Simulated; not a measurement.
**Run report: EuLuCd₄As₄, geometry relaxation (part 1 of 4)**

EuLuCd₄As₄ (20 atoms in the cell), computed with DFT PBE, scalar-relativistic, plane waves, PAW, spin-polarised.

The structure derives from a Materials Project entry. It belongs to a series of runs on one base structure; here: 2 Eu, 2 Lu on the 4 sites of Eu, cell and atoms relaxed. Figures and captions count atoms from 1; the log counts them from 0 in places.

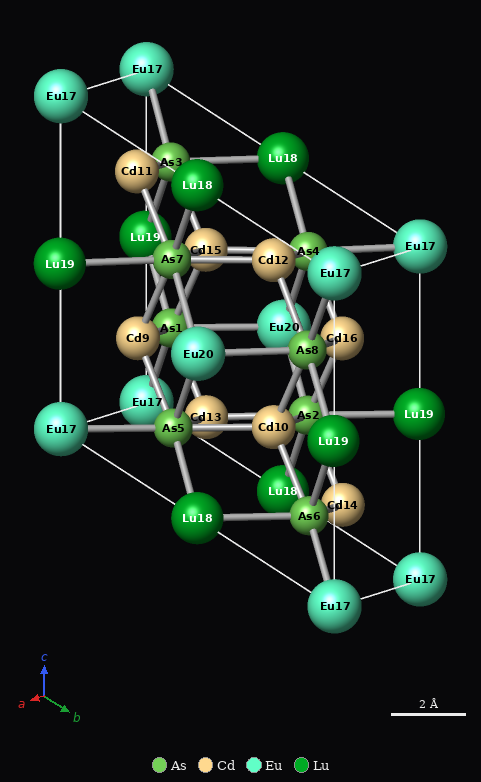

The starting structure (ball-and-stick view of the cell of the calculation, seen slightly off an axis; atoms are numbered from 1 in the order of the input). An atom can appear more than once, as a periodic image. Near neighbours in the periodic cell (some may lie outside the picture): As has 4 Cd at 2.71 to 2.80 Å, 2 Eu at 3.04 to 3.17 Å and 1 Lu at 3.05 to 3.18 Å; As has 4 Cd at 2.73 to 2.78 Å, 1 Eu at 3.01 to 3.19 Å and 2 Lu at 3.07 to 3.14 Å; Cd has 4 As at 2.71 to 2.80 Å; Eu has 6 As at 3.01 to 3.19 Å; Lu has 6 As at 3.05 to 3.18 Å.

## Input file
```yaml
crystal:
  lattice:
    - [0.0, 0.0, -6.9475748198]
    - [-4.5304819825, 7.8470249765, 0.0]
    - [9.060963965, 0.0, 0.0]
  atoms:
    - { symbol: As, position: [0.2400083279, 0.1667325679, 0.3343289519] }
    - { symbol: As, position: [0.2381336976, 0.6655376823, 0.3374800601] }
    - { symbol: As, position: [0.2403947208, 0.1652664638, 0.8320905494] }
    - { symbol: As, position: [0.2442594844, 0.6690170897, 0.8316524761] }
    - { symbol: As, position: [0.7573335783, 0.33597791, 0.1658004668] }
    - { symbol: As, position: [0.7607927462, 0.8332044919, 0.1671418035] }
    - { symbol: As, position: [0.7573120226, 0.331563659, 0.6694996292] }
    - { symbol: As, position: [0.7592938138, 0.826353787, 0.6609292656] }
    - { symbol: Cd, position: [0.6377055637, 0.1698491434, 0.3369661611] }
    - { symbol: Cd, position: [0.6356248495, 0.6649604136, 0.3335728556] }
    - { symbol: Cd, position: [0.6402827097, 0.166717364, 0.8367306341] }
    - { symbol: Cd, position: [0.6366711296, 0.6658147485, 0.8354969646] }
    - { symbol: Cd, position: [0.3633783224, 0.333804068, 0.1650143805] }
    - { symbol: Cd, position: [0.3615121607, 0.8323549928, 0.1671347445] }
    - { symbol: Cd, position: [0.3625563259, 0.3321406955, 0.6668771081] }
    - { symbol: Cd, position: [0.367106675, 0.8316923236, 0.6670832965] }
    - { symbol: Eu, position: [0.0005238088, 0.0019930102, 0.0042399165], spin: 6.0 }
    - { symbol: Lu, position: [-0.0059459235, 0.4982247346, 0.0003581732] }
    - { symbol: Lu, position: [0.0025849473, -0.0017939955, 0.4992686558] }
    - { symbol: Eu, position: [0.0017141989, 0.5036975572, 0.497799119], spin: 6.0 }
basis:
  ecutwfc: 420
kpoints:
  mp_grid: { grid: [4, 3, 3] }
hamiltonian:
  xc: pbe
scf:
  occupations: { method: gaussian, width: 0.05 }
  lower_state_search: "off"
output:
  forces: true
  stress: true
  eigenvalues: true
  populations: true
  hubbard: { sites: [{ species: Eu, l: f }] }
  write_density: true
  write_potential: true
  elf: true
  volumetric_format: npy
magnetization:
  spin_polarized: true
relax:
  adjacent_minimum: "off"
  f_tol: 0.03
  max_steps: 45
  cell: { stress_tol: 0.2 }
checkpoint:
  read: start.run
  write: ck
  compress: false
  write_wavefunctions: false
  write_every: 100000
```

Run on 8 threads of AMD EPYC (Zen 5), 32 GiB of memory available, shared host.

Command:
```bash
dft run input.yaml --threads 8 --pin off --max-ram 14336MiB --backend cpu --events-out ev --progress --plain --runs-dir out
```

## Log
```
Eu: projections on atomic orbitals take those of the free atom [Kr 4d10] 4f7 5s2 5p6 5d0 6s2, of charge +0.00 (hamiltonian.pseudopotentials.projection_atoms); the dataset's partial waves leave at most 1.0e-3 of an orbital's norm unspanned inside its sphere
Lu: projections on atomic orbitals take those of the free atom [Kr 4d10] 4f14 5s2 5p6 5d1 6s2, of charge +0.00 (hamiltonian.pseudopotentials.projection_atoms); the dataset's partial waves leave at most 5.1e-5 of an orbital's norm unspanned inside its sphere
Engine: dft, x86_64-unknown-linux-gnu
Pseudopotentials: kind: paw
Pseudopotential: As, paw, valence charge 15, recommended cutoff 420 eV (normal), As.paw
Pseudopotential: Cd, paw, valence charge 20, recommended cutoff 420 eV (normal), Cd.paw
Pseudopotential: Eu, paw, valence charge 17, recommended cutoff 420 eV (normal), Eu.paw
Pseudopotential: Lu, paw, valence charge 25, recommended cutoff 420 eV (normal), Lu.paw
Functional definition: PBE
  parameter kappa = 0.804
  parameter beta = 0.06672455060314922
  exchange = pbe_x(kappa = kappa, mu = beta*pi^2/3)
  correlation = pbe_c(beta = beta)
Crystal: 20 atoms, lattice volume = 493.984 Å³
Basis set: ecut = 420 eV, 9623 PW (Γ), exchange–correlation on 96×128×128 points (8 copies of the dense FFT grid, shifted against one another)
Bands: 226, of which v1, the nominal top of the filled ones, is band 182 counted from 1 (181 counted from 0)
Symmetry: 1 space group operations
Space group: P1 (ITA 1), of the structure as read, at distance tolerance 7.9e-5 Å
Magnetic group: BNS 1.1 (UNI 1), of the structure as read, at distance tolerance 7.9e-5 Å
k-points: 19 of 36 (time reversal used)
Non-local potential: As, projectors of the file, l = 0: 2, l = 1: 2, l = 2: 3, l = 3: 1
Non-local potential: Cd, projectors of the file, l = 0: 3, l = 1: 2, l = 2: 2, l = 3: 1
Non-local potential: Eu, projectors of the file, l = 0: 3, l = 1: 2, l = 2: 2, l = 3: 3
Non-local potential: Lu, projectors of the file, l = 0: 3, l = 1: 2, l = 2: 2, l = 3: 3
PAW form: soft (Blöchl's): semilocal exchange-correlation on the pseudo side does not see the compensation charge
PAW one-centre angular grid: As, 590 points (default); XC on 64 Gauss nodes
PAW one-centre angular grid: Cd, 590 points (default); XC on 64 Gauss nodes
PAW one-centre angular grid: Eu, 590 points (default); XC on 64 Gauss nodes
PAW one-centre angular grid: Lu, 590 points (default); XC on 64 Gauss nodes
Initial density: read from a saved state, or passed on in memory by an earlier SCF of this step, an earlier step, the calling program or the single point that the run made first
Starting moments: Σ|m| = 12 μB on 2 of 20 sites; this step starts from the density that it was given
Initial wavefunctions: pseudopotential atomic-orbital guess
Functional: x = pbe(κ = 0.804, μ = 0.2195149727645171), c = pbe(β = 0.06672455060314922)
iter 1 solved again at ethr=4.73e-4 eV; its pass at ethr=3.10e-3 eV (dr2=1.72e0 eV) is discarded
SCF iter   1: F=—  HF=-151892.935385 eV  |F-HF|=—  |Δ(HF+E_count)|=         —  Δρ=1.51e-2 (↑1.51e-2 ↓4.61e-3)  dr2=1.72e0  dr2_m=2.70e-1  M=14.670 μB ∫|m|=15.319 μB  β_m=0.30  ethr=4.73e-4  ⟨swp⟩=2.7  Hψ=52046  notcnv=0
preconditioner: auto → Kerker (q_TF=auto, 2.593 Å⁻¹)  [metal: Δε(μ)=0.006 eV  Ē_g=10.551 eV  σ=0.050 eV  W_gap=0.07  n_scr=148 (ndim 8)  ℏωp=23.6 eV  f_vac=0.050  D(μ)=6.56/eV (n_scr^D=26)]
spin=Collinear: Kerker preconditioning applied to the charge; magnetization (m = ρ↑ − ρ↓) channel mixes plain (no charge-response kernel on spin).
SCF iter   2: F=—  HF=-151892.742547 eV  |F-HF|=—  |Δ(HF+E_count)|=   1.93e-1  Δρ=4.61e-3 (↑4.61e-3 ↓3.61e-3)  dr2=4.82e-1  dr2_m=2.58e-2  M=14.506 μB ∫|m|=15.061 μB  β_m=0.34  ethr=4.73e-4  ⟨swp⟩=4.3  Hψ=15652  notcnv=0
SCF iter   3: F=—  HF=-151892.713478 eV  |F-HF|=—  |Δ(HF+E_count)|=   2.91e-2  Δρ=3.15e-3 (↑3.15e-3 ↓2.60e-3)  dr2=2.89e-1  dr2_m=1.07e-2  M=14.437 μB ∫|m|=14.907 μB  β_m=0.54  ethr=1.33e-4  ⟨swp⟩=2.4  Hψ=10420  notcnv=0  defer=98
SCF iter   4: F=—  HF=-151892.685703 eV  |F-HF|=—  |Δ(HF+E_count)|=   2.78e-2  Δρ=3.45e-3 (↑3.45e-3 ↓9.20e-4)  dr2=7.40e-2  dr2_m=1.48e-2  M=14.165 μB ∫|m|=14.473 μB  β_m=0.77  ethr=7.95e-5  ⟨swp⟩=3.1  Hψ=14203  notcnv=0  defer=166
SCF iter   5: F=—  HF=-151892.704696 eV  |F-HF|=—  |Δ(HF+E_count)|=   1.90e-2  Δρ=5.87e-3 (↑5.87e-3 ↓5.37e-4)  dr2=1.93e-1  dr2_m=3.91e-2  M=14.116 μB ∫|m|=14.422 μB  β_m=0.35  ethr=2.03e-5  ⟨swp⟩=3.2  Hψ=18072  notcnv=0  defer=728  recentre
SCF iter   6: F=—  HF=-151892.690258 eV  |F-HF|=—  |Δ(HF+E_count)|=   1.44e-2  Δρ=2.60e-3 (↑2.60e-3 ↓4.54e-4)  dr2=4.87e-2  dr2_m=7.98e-3  M=14.175 μB ∫|m|=14.482 μB  β_m=0.47  ethr=2.03e-5  ⟨swp⟩=2.5  Hψ=14720  notcnv=0  defer=864
SCF iter   7: F=—  HF=-151892.684859 eV  |F-HF|=—  |Δ(HF+E_count)|=   5.40e-3  Δρ=7.23e-4 (↑7.23e-4 ↓2.59e-4)  dr2=6.15e-3  dr2_m=6.64e-4  M=14.100 μB ∫|m|=14.395 μB  β_m=0.73  ethr=1.34e-5  ⟨swp⟩=1.9  Hψ=11617  notcnv=0  defer=1003
SCF iter   8: F=—  HF=-151892.685306 eV  |F-HF|=—  |Δ(HF+E_count)|=   4.47e-4  Δρ=3.65e-4 (↑3.65e-4 ↓1.77e-4)  dr2=1.64e-3  dr2_m=1.20e-4  M=14.074 μB ∫|m|=14.366 μB  β_m=0.55  ethr=1.69e-6  ⟨swp⟩=2.0  Hψ=14600  notcnv=0  defer=1003
SCF iter   9: F=—  HF=-151892.684696 eV  |F-HF|=—  |Δ(HF+E_count)|=   6.10e-4  Δρ=3.93e-4 (↑3.93e-4 ↓8.47e-5)  dr2=1.05e-3  dr2_m=1.56e-4  M=14.069 μB ∫|m|=14.361 μB  β_m=0.69  ethr=4.50e-7  ⟨swp⟩=3.0  Hψ=16719  notcnv=0  defer=1003
SCF iter  10: F=—  HF=-151892.684671 eV  |F-HF|=—  |Δ(HF+E_count)|=   2.57e-5  Δρ=9.16e-5 (↑9.16e-5 ↓4.56e-5)  dr2=1.44e-4  dr2_m=1.19e-5  M=14.066 μB ∫|m|=14.357 μB  β_m=0.84  ethr=2.90e-7  ⟨swp⟩=2.0  Hψ=11744  notcnv=0  defer=1012
SCF iter  11: F=—  HF=-151892.684699 eV  |F-HF|=—  |Δ(HF+E_count)|=   2.85e-5  Δρ=3.36e-5 (↑3.36e-5 ↓2.15e-5)  dr2=3.66e-5  dr2_m=9.10e-7  M=14.069 μB ∫|m|=14.360 μB  β_m=0.92  ethr=3.96e-8  ⟨swp⟩=2.0  Hψ=13844  notcnv=0  defer=1012
SCF iter  12: F=—  HF=-151892.685174 eV  |F-HF|=—  |Δ(HF+E_count)|=   4.75e-4  Δρ=2.37e-5 (↑2.37e-5 ↓1.15e-5)  dr2=9.16e-6  dr2_m=5.36e-7  M=14.072 μB ∫|m|=14.363 μB  β_m=0.78  ethr=1.01e-8  ⟨swp⟩=2.0  Hψ=13634  notcnv=0  defer=1012
SCF iter  13: F=—  HF=-151892.685175 eV  |F-HF|=—  |Δ(HF+E_count)|=   6.77e-7  Δρ=5.47e-5 (↑5.47e-5 ↓7.83e-6)  dr2=1.79e-5  dr2_m=3.39e-6  M=14.072 μB ∫|m|=14.364 μB  β_m=0.58  ethr=2.52e-9  ⟨swp⟩=2.8  Hψ=14909  notcnv=0  defer=1012
SCF iter  14: F=—  HF=-151892.685174 eV  |F-HF|=—  |Δ(HF+E_count)|=   1.47e-6  Δρ=2.83e-5 (↑2.83e-5 ↓6.57e-6)  dr2=5.86e-6  dr2_m=9.47e-7  M=14.073 μB ∫|m|=14.364 μB  β_m=0.51  ethr=2.52e-9  ⟨swp⟩=2.0  Hψ=13220  notcnv=0  defer=1012
SCF iter  15: F=—  HF=-151892.685174 eV  |F-HF|=—  |Δ(HF+E_count)|=   3.28e-7  Δρ=6.15e-6 (↑6.15e-6 ↓4.01e-6)  dr2=9.24e-7  dr2_m=2.90e-8  M=14.072 μB ∫|m|=14.364 μB  β_m=0.44  ethr=1.61e-9  ⟨swp⟩=2.0  Hψ=12918  notcnv=0  defer=1012
SCF iter  16: F=—  HF=-151892.685174 eV  |F-HF|=—  |Δ(HF+E_count)|=   2.19e-8  Δρ=3.94e-6 (↑3.94e-6 ↓2.79e-6)  dr2=2.23e-7  dr2_m=2.99e-8  M=14.072 μB ∫|m|=14.364 μB  β_m=0.72  ethr=2.54e-10  ⟨swp⟩=2.0  Hψ=13882  notcnv=0  defer=1012
SCF iter  17: F=—  HF=-151892.685174 eV  |F-HF|=—  |Δ(HF+E_count)|=   1.48e-7  Δρ=6.02e-6 (↑6.02e-6 ↓1.27e-6)  dr2=1.68e-7  dr2_m=4.30e-8  M=14.072 μB ∫|m|=14.363 μB  β_m=0.62  ethr=2.75e-11  ⟨swp⟩=18.8  Hψ=88727  notcnv=0
SCF iter  18: F=—  HF=-151892.685174 eV  |F-HF|=—  |Δ(HF+E_count)|=   6.61e-9  Δρ=5.78e-6 (↑5.78e-6 ↓1.24e-6)  dr2=2.31e-7  dr2_m=3.94e-8  M=14.072 μB ∫|m|=14.364 μB  β_m=0.47  ethr=4.62e-11  ⟨swp⟩=3.0  Hψ=13616  notcnv=0
SCF iter  19: F=-151892.685174 eV  HF=-151892.685174 eV  |F-HF|=7.23e-8  |Δ(HF+E_count)|=   2.69e-8  Δρ=3.29e-6 (↑3.29e-6 ↓5.54e-7)  dr2=7.09e-8  dr2_m=1.33e-8  M=14.072 μB ∫|m|=14.363 μB  ethr=2.75e-11  ⟨swp⟩=8.9  Hψ=65461  notcnv=0
SCF 1 converged in 19 iterations: F = -151892.685174 eV  dr2 = 7.09e-8
  greatest PAW one-centre occupation: 1.000 electrons in one spin orbital (limit 2), on the Cd atom at site 15 (counted from 0), in its partial waves of l = 0
relax step   1: F+E_penalty+E_count = -151892.68517407 eV  Δ(F+E_penalty+E_count) = +0.000e0 eV  max|allowed force component| = 7.846e-1 eV/Å  Δτ_max = 0.0000 Å  P = +0.158 GPa  Ω = 493.984 Å³  (19 SCF iters, dr2 threshold 1.00e-7 eV, accepted)
Crystal: 20 atoms, lattice volume = 491.391 Å³
Basis set: ecut = 420 eV, 9591 PW (Γ), exchange–correlation on 96×128×128 points (8 copies of the dense FFT grid, shifted against one another)
Initial density: handed on by an earlier stage of this run
Initial wavefunctions: those handed on with the density
iter 1 solved again at ethr=1.87e-4 eV; its pass at ethr=3.10e-3 eV (dr2=6.82e-1 eV) is discarded
```

Time and hardware: the PBE cell relaxation behind this (20 atoms in its input) needed 4.1 min of wall time on 8 threads of AMD EPYC 9R45 (Zen 5). The machine was shared, and the program was a development build.
